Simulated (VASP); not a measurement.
## FeSi: energy above the fitted minimum against volume, fitted and tested on a withheld row

System: FeSi, 4 Fe and 4 Si in the cell, space group P2_13. From the study “A VASP study of FeSi (SCAN): structure first, properties next”.

Method: Birch-Murnaghan fit, SCAN; plane waves and PAW (VASP 6.6.1). The other levels ran on the cell relaxed with SCAN, and without spin-orbit coupling unless named. The k-sampling is coarse for a metal, so the Fermi level, moments, pressures and the shape of the cell carry errors. Only the typed magnetic starts were tried, so the magnetic ground state may differ and with it the other results. No search among competing phases was made, and a listed structure need not be the one stable at ambient conditions. All values are for a static lattice at zero temperature.

The table, with one value held back:

```tsv
volume (Å³/atom)	energy above the fitted minimum (eV/atom)
10.111	?
10.326	0.01531
10.541	0.00470
10.756	0.00041
10.971	0.00273
11.186	0.01055
11.401	0.02365
```

**Question.** Choose a law, fit it, and give the withheld energy above the fitted minimum (volume = 10.111 Å³/atom).

**Law.** Energy against volume follows the Birch–Murnaghan form, which is a polynomial in the Eulerian strain: third order, a cubic in t = (V/10.756)^(−2/3) − 1. In symbols, E = c0 + c1 t + c2 t² + c3 t³, with energy above the fitted minimum in eV/atom.

**Fit.** Least squares on 6 rows gives c0 = 5.4453e-4, c1 = 0.0658211, c2 = 17.3233 and c3 = -9.14047.

```tsv
volume (Å³/atom)	t	computed	fit	computed − fit
10.326	0.027572	0.01531	0.015338	-0.000028
10.541	0.013552	0.00470	0.004595	0.000105
10.756	0	0.00041	0.000545	-0.000135
10.971	-0.013108	0.00273	0.002679	0.000051
11.186	-0.025794	0.01055	0.010530	0.000020
11.401	-0.038081	0.02365	0.023664	-0.000014
```

The slope vanishes at t = -0.001897, so the minimum lies at V = 10.756 × (1 + t)^(−3/2) = 10.79 Å³/atom. There B = V d²E/dV² = (4/9)(1 + t)² (d²E/dt²) / V = 229 GPa.

**Prediction.** At volume = 10.111 Å³/atom, t = 0.042088, so the law predicts 0.033320 eV/atom. The computed value is 0.04001 eV/atom, 0.006690 above the prediction. The row lies beyond the fitted rows, so this is an extrapolation. The miss is 90 times the rms residual of the fit, 0.000074.

So the prediction fails: the law follows the fitted rows but not this one.

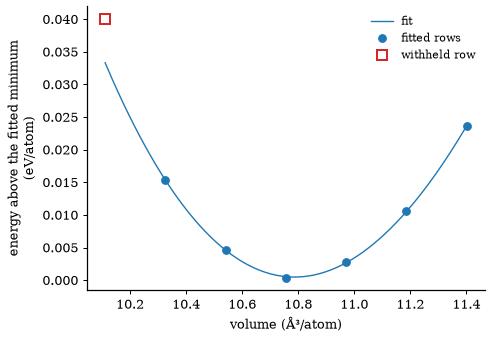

The rows, the fitted law and the withheld row.

Measured cost of this study's runs, whether or not they are used above (VASP, SCAN, spin-polarised, FeSi, 8 atoms, cutoff 400 eV), all on 4 MPI ranks of Intel Xeon 6975P-C (Granite Rapids), shared host:

| run | k-mesh | runs | wall time |
| --- | --- | --- | --- |
| cell relaxation | 5×5×5 | 1 | 4.9 min |
| SCF | 5×5×5 | 14 | 33 to 41 s each |
| SCF and bands | 5×5×5 | 1 | 2.5 min |
| SCF and DOS | 8×8×8 | 1 | 2.6 min |
| finite displacements | 7×7×7 | 1 | 36 min |

[Lines on the potential files, build, host, timing and source positions are cut from VASP's logs without a mark.]

[Logs are printed without paths, hosts, clocks, repeated set-up lines and the standing remarks that a program may print on its own settings, such as how far it seeks lower states.]

[Hosts, paths, dates, database ids (printed as entryN), source tags and the programs' standing remarks are cut or masked in the printed files.]

[A measured line is paired with the nearest computed mode of its activity, which favours agreement.]

[In band tables of VASP the shares of atoms and orbitals are scaled to a sum of 1 inside the atoms' spheres.]
